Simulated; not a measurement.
Run report: ZnGa15N16, field-gradient calculation (part 1 of 3)

ZnGa15N16 (defect cell, 32 atoms in the cell), computed with DFT, PBE, plane waves, PAW, spin-polarised.

The structure derives from an entry of the Crystallography Open Database. Figures and captions count atoms from 1; the log counts them from 0 in places.

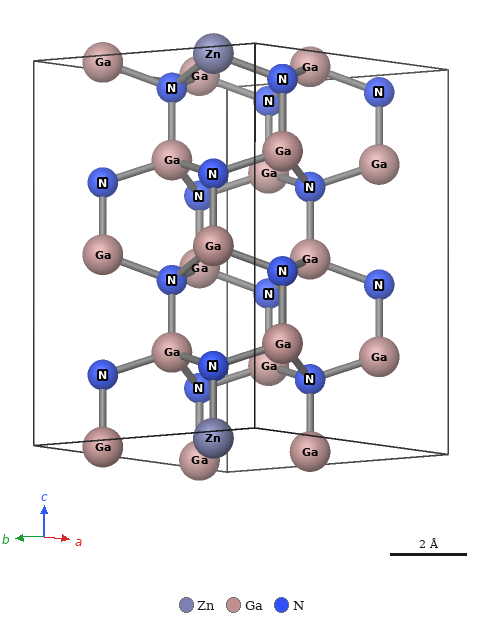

Figure 1. The input geometry (ball-and-stick view of the cell of the calculation, seen at an oblique angle). An atom can appear more than once, as a periodic image.

**Input**
```yaml
crystal:
  lattice:
    - [6.36, 0.0, 0.0]
    - [-3.18, 5.507921568, 0.0]
    - [0.0, 0.0, 10.332]
  atoms:
    - { symbol: Zn, position: [0.1666666666, 0.3333333334, 0.0], spin: 1.0 }
    - { symbol: Ga, position: [0.1666666666, 0.3333333334, 0.5] }
    - { symbol: Ga, position: [0.1666666666, 0.8333333334, 0.0] }
    - { symbol: Ga, position: [0.1666666666, 0.8333333334, 0.5] }
    - { symbol: Ga, position: [0.6666666666, 0.3333333334, 0.0] }
    - { symbol: Ga, position: [0.6666666666, 0.3333333334, 0.5] }
    - { symbol: Ga, position: [0.6666666666, 0.8333333334, 0.0] }
    - { symbol: Ga, position: [0.6666666666, 0.8333333334, 0.5] }
    - { symbol: Ga, position: [0.3333333334, 0.1666666666, 0.25] }
    - { symbol: Ga, position: [0.3333333334, 0.1666666666, 0.75] }
    - { symbol: Ga, position: [0.3333333334, 0.6666666666, 0.25] }
    - { symbol: Ga, position: [0.3333333334, 0.6666666666, 0.75] }
    - { symbol: Ga, position: [0.8333333334, 0.1666666666, 0.25] }
    - { symbol: Ga, position: [0.8333333334, 0.1666666666, 0.75] }
    - { symbol: Ga, position: [0.8333333334, 0.6666666666, 0.25] }
    - { symbol: Ga, position: [0.8333333334, 0.6666666666, 0.75] }
    - { symbol: "N", position: [0.1666666666, 0.3333333334, 0.1875] }
    - { symbol: "N", position: [0.1666666666, 0.3333333334, 0.6875] }
    - { symbol: "N", position: [0.1666666666, 0.8333333334, 0.1875] }
    - { symbol: "N", position: [0.1666666666, 0.8333333334, 0.6875] }
    - { symbol: "N", position: [0.6666666666, 0.3333333334, 0.1875] }
    - { symbol: "N", position: [0.6666666666, 0.3333333334, 0.6875] }
    - { symbol: "N", position: [0.6666666666, 0.8333333334, 0.1875] }
    - { symbol: "N", position: [0.6666666666, 0.8333333334, 0.6875] }
    - { symbol: "N", position: [0.3333333334, 0.1666666666, 0.4375] }
    - { symbol: "N", position: [0.3333333334, 0.1666666666, 0.9375] }
    - { symbol: "N", position: [0.3333333334, 0.6666666666, 0.4375] }
    - { symbol: "N", position: [0.3333333334, 0.6666666666, 0.9375] }
    - { symbol: "N", position: [0.8333333334, 0.1666666666, 0.4375] }
    - { symbol: "N", position: [0.8333333334, 0.1666666666, 0.9375] }
    - { symbol: "N", position: [0.8333333334, 0.6666666666, 0.4375] }
    - { symbol: "N", position: [0.8333333334, 0.6666666666, 0.9375] }
magnetization:
  spin_polarized: true
kpoints:
  mp_grid: { grid: [4, 4, 2] }
scf:
  occupations: { method: fermi_dirac, width: 0.01 }
  lower_state_search: standard
hamiltonian:
  xc: pbe
  pseudopotentials: { kind: paw }
output:
  forces: true
  stress: true
  populations: true
  efg:
    quadrupole_moments_barn: { Zn: 0.122, Ga: 0.107, "N": 0.02044 }
    contact_densities: true
```

Run as:
```bash
dft run input.yaml --threads 4 --pin off --max-ram 8192MiB --backend cpu --events-out ev --progress --plain --runs-dir out
```

**What the program printed**
```
Engine: dft, x86_64-unknown-linux-gnu
Pseudopotentials: kind: paw
Pseudopotential: Zn, paw, valence charge 12, recommended cutoff 420 eV (normal), Zn.paw
Pseudopotential: Ga, paw, valence charge 13, recommended cutoff 420 eV (normal), Ga.paw
Pseudopotential: N, paw, valence charge 5, recommended cutoff 420 eV (normal), N.paw
Functional definition: PBE
  parameter kappa = 0.804
  parameter beta = 0.06672455060314922
  exchange = pbe_x(kappa = kappa, mu = beta*pi^2/3)
  correlation = pbe_c(beta = beta)
Crystal: 32 atoms, lattice volume = 361.934 Å³
Basis set: ecut = 420 eV, 7067 PW (Γ), exchange–correlation on 90×90×144 points (8 copies of the dense FFT grid, shifted against one another)
Bands: 176, of which v1, the nominal top of the filled ones, is band 144 counted from 1 (143 counted from 0)
Symmetry: 6 space group operations
Space group: P3m1 (ITA 156), of the structure as read, at distance tolerance 7.1e-5 Å
Magnetic group: BNS 156.49 (UNI 1279), of the structure as read, at distance tolerance 7.1e-5 Å
k-points: 8 of 32 (time reversal used)
Non-local potential: Zn, projectors of the file, l = 0: 2, l = 1: 2, l = 2: 3, l = 3: 1
Non-local potential: Ga, projectors of the file, l = 0: 2, l = 1: 2, l = 2: 3, l = 3: 1
Non-local potential: N, projectors of the file, l = 0: 2, l = 1: 2, l = 2: 1
PAW form: soft (Blöchl's): semilocal exchange-correlation on the pseudo side does not see the compensation charge
PAW one-centre angular grid: Zn, 590 points (default); XC on 64 Gauss nodes
PAW one-centre angular grid: Ga, 590 points (default); XC on 64 Gauss nodes
PAW one-centre angular grid: N, 110 points (default); XC on 64 Gauss nodes
Initial density: superposition of atomic densities (chi_scale 0.1, normalization cell, long waves kept (reshape's long-wave potential 0.10 eV rms))
Starting moments: Σ|m| = 1 μB on 1 of 32 sites
Initial wavefunctions: pseudopotential atomic-orbital guess
Functional: x = pbe(κ = 0.804, μ = 0.2195149727645171), c = pbe(β = 0.06672455060314922)
SCF iter   1: F=—  HF=-66229.993040 eV  |F-HF|=—  |Δ(HF+E_count)|=         —  Δρ=5.76e-2 (↑5.52e-2 ↓5.76e-2)  dr2=3.73e1  dr2_m=1.77e0  M=0.095 μB ∫|m|=0.133 μB  β_m=0.30  ethr=3.10e-3  ⟨swp⟩=5.9  Hψ=9592  notcnv=0  defer=11
preconditioner: auto → Kerker (q_TF=auto, 2.625 Å⁻¹)  [metal: Δε(μ)=0.026 eV  Ē_g=16.640 eV  σ=0.010 eV  W_gap=0.50  n_scr=110 (ndim 8)  ℏωp=33.1 eV  f_vac=0.000  D(μ)=6.32/eV (n_scr^D=34)]
spin=Collinear: Kerker preconditioning applied to the charge; magnetization (m = ρ↑ − ρ↓) channel mixes plain (no charge-response kernel on spin).
SCF iter   2: F=—  HF=-66223.416925 eV  |F-HF|=—  |Δ(HF+E_count)|=    6.58e0  Δρ=3.68e-2 (↑3.52e-2 ↓3.68e-2)  dr2=1.41e1  dr2_m=9.01e-1  M=0.153 μB ∫|m|=0.164 μB  β_m=0.30  ethr=3.10e-3  ⟨swp⟩=2.0  Hψ=3906  notcnv=0  defer=420
preconditioner: auto → Resta (q_TF=auto, 2.625 Å⁻¹)  ε∞=5.0  [insulator: Δε(μ)=0.069 eV  Ē_g=16.611 eV  σ=0.010 eV  W_gap=0.58  n_scr=110 (ndim 8)  ℏωp=33.1 eV  f_vac=0.000  D(μ)=8.18/eV (n_scr^D=42)  ε∞_Penn≈5.0]
spin=Collinear: Resta preconditioning applied to the charge; magnetization (m = ρ↑ − ρ↓) channel mixes plain (no charge-response kernel on spin).
SCF iter   3: F=—  HF=-66220.024995 eV  |F-HF|=—  |Δ(HF+E_count)|=    3.39e0  Δρ=1.82e-2 (↑1.82e-2 ↓1.79e-2)  dr2=1.52e0  dr2_m=4.76e-1  M=0.090 μB ∫|m|=0.106 μB  β_m=0.30  ethr=3.10e-3  ⟨swp⟩=2.9  Hψ=5139  notcnv=0  defer=428
SCF iter   4: F=—  HF=-66219.872185 eV  |F-HF|=—  |Δ(HF+E_count)|=   1.53e-1  Δρ=9.86e-3 (↑8.99e-3 ↓9.86e-3)  dr2=1.83e-1  dr2_m=2.41e-1  M=0.118 μB ∫|m|=0.126 μB  β_m=0.30  ethr=5.29e-4  ⟨swp⟩=2.2  Hψ=3242  notcnv=0  defer=424
SCF iter   5: F=—  HF=-66219.914147 eV  |F-HF|=—  |Δ(HF+E_count)|=   4.20e-2  Δρ=6.87e-3 (↑6.87e-3 ↓6.38e-3)  dr2=4.17e-2  dr2_m=1.26e-1  M=0.074 μB ∫|m|=0.088 μB  β_m=0.30  ethr=6.36e-5  ⟨swp⟩=2.5  Hψ=3815  notcnv=0  defer=424
SCF iter   6: F=—  HF=-66219.942562 eV  |F-HF|=—  |Δ(HF+E_count)|=   2.84e-2  Δρ=4.80e-3 (↑4.80e-3 ↓4.44e-3)  dr2=1.24e-2  dr2_m=6.47e-2  M=0.074 μB ∫|m|=0.086 μB  β_m=0.30  ethr=1.45e-5  ⟨swp⟩=2.8  Hψ=3794  notcnv=0  defer=424
SCF iter   7: F=—  HF=-66219.955005 eV  |F-HF|=—  |Δ(HF+E_count)|=   1.24e-2  Δρ=3.23e-3 (↑3.14e-3 ↓3.23e-3)  dr2=6.95e-4  dr2_m=3.35e-2  M=0.070 μB ∫|m|=0.081 μB  β_m=0.30  ethr=4.33e-6  ⟨swp⟩=2.4  Hψ=4803  notcnv=0  defer=424
Mixer restart at iter 7: flushing history
spin-set hold released at iteration 7 (site moments contracting): the magnetisation degrees of freedom join the quasi-Newton model from the next iteration; the mixer history was flushed
SCF iter   8: F=—  HF=-66219.957094 eV  |F-HF|=—  |Δ(HF+E_count)|=   2.09e-3  Δρ=2.35e-3 (↑2.26e-3 ↓2.35e-3)  dr2=3.20e-4  dr2_m=1.75e-2  M=0.063 μB ∫|m|=0.074 μB  β_m=0.65  ethr=2.42e-7  ⟨swp⟩=2.0  Hψ=3118  notcnv=0  defer=424
SCF iter   9: F=—  HF=-66219.959810 eV  |F-HF|=—  |Δ(HF+E_count)|=   2.72e-3  Δρ=2.25e-4 (↑1.33e-4 ↓2.25e-4)  dr2=6.86e-4  dr2_m=1.36e-5  M=0.046 μB ∫|m|=0.055 μB  β_m=0.54  ethr=1.11e-7  ⟨swp⟩=2.2  Hψ=4789  notcnv=0  defer=424
SCF iter  10: F=—  HF=-66219.959718 eV  |F-HF|=—  |Δ(HF+E_count)|=   9.22e-5  Δρ=8.75e-5 (↑8.75e-5 ↓6.23e-5)  dr2=2.95e-5  dr2_m=1.45e-5  M=0.043 μB ∫|m|=0.052 μB  β_m=0.73  ethr=1.11e-7  ⟨swp⟩=2.0  Hψ=4757  notcnv=0  defer=424
SCF iter  11: F=—  HF=-66219.959229 eV  |F-HF|=—  |Δ(HF+E_count)|=   4.89e-4  Δρ=6.34e-5 (↑5.23e-5 ↓6.34e-5)  dr2=8.61e-6  dr2_m=9.57e-6  M=0.039 μB ∫|m|=0.047 μB  β_m=0.87  ethr=1.03e-8  ⟨swp⟩=2.0  Hψ=4666  notcnv=0  defer=424
SCF iter  12: F=—  HF=-66219.959251 eV  |F-HF|=—  |Δ(HF+E_count)|=   2.26e-5  Δρ=6.61e-5 (↑6.61e-5 ↓4.40e-5)  dr2=1.84e-5  dr2_m=5.70e-6  M=0.033 μB ∫|m|=0.040 μB  β_m=0.87  ethr=3.00e-9  ⟨swp⟩=2.4  Hψ=4706  notcnv=0  defer=424
SCF iter  13: F=—  HF=-66219.959255 eV  |F-HF|=—  |Δ(HF+E_count)|=   3.48e-6  Δρ=3.65e-5 (↑2.93e-5 ↓3.65e-5)  dr2=2.44e-6  dr2_m=2.81e-6  M=0.027 μB ∫|m|=0.032 μB  β_m=0.93  ethr=3.00e-9  ⟨swp⟩=2.6  Hψ=4712  notcnv=0  defer=424
SCF iter  14: F=—  HF=-66219.959259 eV  |F-HF|=—  |Δ(HF+E_count)|=   4.22e-6  Δρ=2.86e-5 (↑2.86e-5 ↓2.59e-5)  dr2=3.96e-6  dr2_m=1.59e-6  M=0.022 μB ∫|m|=0.026 μB  β_m=0.88  ethr=8.50e-10  ⟨swp⟩=2.9  Hψ=4878  notcnv=0  defer=424
SCF iter  15: F=—  HF=-66219.959262 eV  |F-HF|=—  |Δ(HF+E_count)|=   3.04e-6  Δρ=1.38e-5 (↑1.26e-5 ↓1.38e-5)  dr2=3.98e-7  dr2_m=5.02e-7  M=0.014 μB ∫|m|=0.017 μB  β_m=0.94  ethr=8.50e-10  ⟨swp⟩=2.9  Hψ=4901  notcnv=0  defer=424
SCF iter  16: F=—  HF=-66219.959265 eV  |F-HF|=—  |Δ(HF+E_count)|=   2.75e-6  Δρ=8.27e-6 (↑8.27e-6 ↓7.16e-6)  dr2=6.12e-7  dr2_m=6.55e-8  M=0.005 μB ∫|m|=0.006 μB  β_m=0.78  ethr=1.39e-10  ⟨swp⟩=3.0  Hψ=6577  notcnv=0  defer=424
SCF iter  17: F=—  HF=-66219.959265 eV  |F-HF|=—  |Δ(HF+E_count)|=   2.15e-7  Δρ=3.20e-6 (↑3.20e-6 ↓2.14e-6)  dr2=5.79e-8  dr2_m=6.86e-9  M=0.001 μB ∫|m|=0.002 μB  β_m=0.86  ethr=3.48e-11  ⟨swp⟩=10.1  Hψ=14481  notcnv=0
SCF iter  18: F=-66219.959265 eV  HF=-66219.959265 eV  |F-HF|=1.50e-8  |Δ(HF+E_count)|=   2.78e-8  Δρ=1.05e-6 (↑1.05e-6 ↓8.36e-7)  dr2=1.27e-8  dr2_m=1.63e-10  M=0.000 μB ∫|m|=0.000 μB  ethr=2.02e-11  ⟨swp⟩=4.0  Hψ=8065  notcnv=0
SCF 1 converged in 18 iterations: F = -66219.959265 eV  dr2 = 1.27e-8
  greatest PAW one-centre occupation: 0.995 electrons in one spin orbital (limit 2), on the Ga atom at site 10 (counted from 0), in its partial waves of l = 2
```

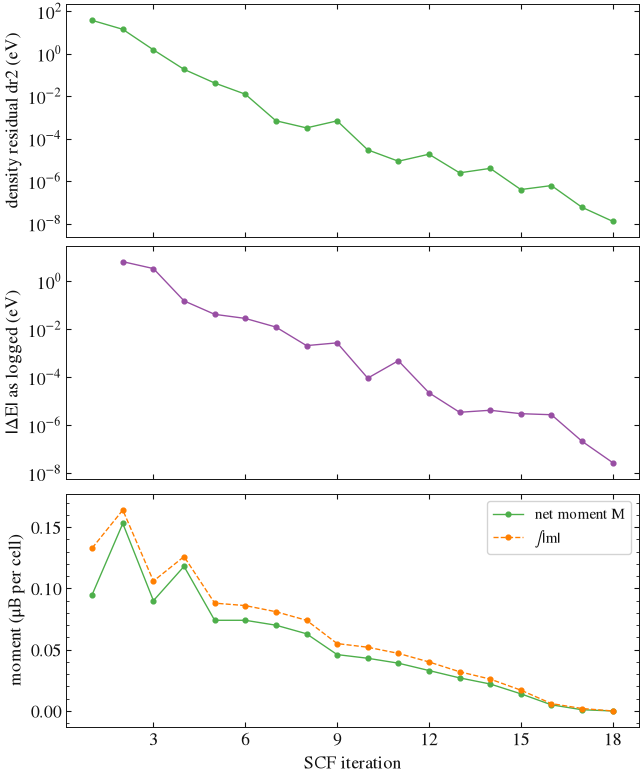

Figure 2. Convergence of the self-consistent field: density residual dr2, size of the energy change and magnetic moment against the SCF iteration. The residual falls unevenly and jumps up by a factor of two or more 2 times on the way down. The net moment goes from 0.1 to 0.0 μB per cell, and ∫|m| falls to zero.

```
WARN: the starting moments were not kept: the SCF closed with an absolute magnetisation of 1.0e-4 μB, where they sum to 1 μB in size (1 site). That is at most 0.1 of that sum. Measured as dr2_m measures the in/out step, that magnetisation stands 1.5e-9 eV from none, at or under the dr2_threshold of 1.0e-7 eV: it is no larger than a step whose dr2_m would equal this threshold. The system may hold no moment; this SCF shows only that its start led to no more than that. To try another start: raise the starting moments (crystal.atoms[].spin, magnetization.per_species, magnetization.initial_magnetization, or on a non-collinear deck that types none of these the spinor_matrix: blocks that start its atoms; where the total moment is fixed, keep their sum and leave initial_magnetization as it is; typed ones take the place of any that the run laid by itself, positive ones on a crystal's lanthanoids without a Hubbard term where scf.initial_density.shell_occupations: [] is typed) or, if the notice of its spin-set hold's release reads "site moments contracting" or "site moments show no strong build", lengthen the hold (scf.mixing.spin_hold: { on: { confirm: 4 } }). Each may lead to a state that holds a moment. A second SCF, from the converged charge density, with the starting moments and any scf.initial_density.shell_occupations laid on it anew, would have followed, and was not run: the deck does not ask for one (magnetization.retry_lost_moments is false, the default). To let it run, set magnetization.retry_lost_moments: true and run the deck again, where that key's refused combinations let it; where memory then withholds it, that run's warning says so.
SCF converged after 18 iterations
Magnetization: 0.0001 μB (143.5000 up, 143.5000 down)
Absolute magnetization: 0.0001 μB (∫|ρ↑−ρ↓|, with the PAW one-centre terms)
Spin contamination: 0.0000 ħ² per cell (⟨S²⟩ above its minimum at these occupations)
```

Timing: a run of the calculation behind this (32 atoms in its input) took 62 s (wall time) on 4 threads of Arm Neoverse V1, with a peak memory of 1.9 GiB. The host was shared, and the program was a development build.
